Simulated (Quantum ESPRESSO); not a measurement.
# From density of states to photoemission: TaAs

TaAs (space group I4₁md, No. 109); a = 3.444 Å and c = 11.736 Å. Computed with LDA in Quantum ESPRESSO (a plane-wave cutoff of 544 eV and 14 × 14 × 14 k-points). Each shell's density of states is weighted with its atomic cross section and broadened (Gaussian of 0.6 eV, Lorentzian of 0.1 eV).

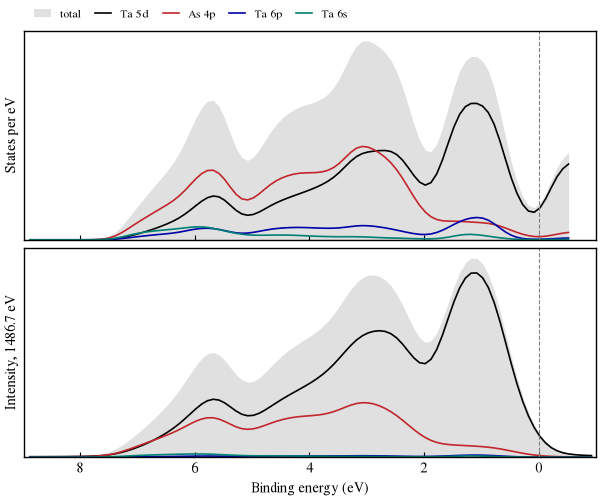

Of the filled states in the plot 48 % are Ta 5d, but they give 72 % of the intensity that these states yield at 1486.7 eV, since their cross section per electron is the larger one. In the plot the spectrum peaks at 1.2 eV (Ta 5d, 92 %), 2.9 eV (Ta 5d, 69 %) and 5.7 eV (Ta 5d, 55 %). Another strong line lies outside the plot: As 4s at 11.4 eV.

The levels are Kohn–Sham ones, so measured peaks can lie elsewhere, and satellites and background are missing. Spin–orbit coupling is left out; with Ta it would split and shift some states.

Wall times in the study that this comes from, which may hold more runs than are used here (LDA, TaAs, 4 atoms, k-mesh 14×14×14, cutoff 544.2 eV), all on 4 MPI ranks of Arm Neoverse V1, shared host:

| program | run | wall time |
| --- | --- | --- |
| Quantum ESPRESSO's pw.x | SCF | 2.7 min |
| Quantum ESPRESSO's projwfc.x | projections | 8.2 s |

Each time is that of one step. Some steps read the files of earlier runs, which need not all be listed here.

[This study's Quantum ESPRESSO runs used version 7.5.]
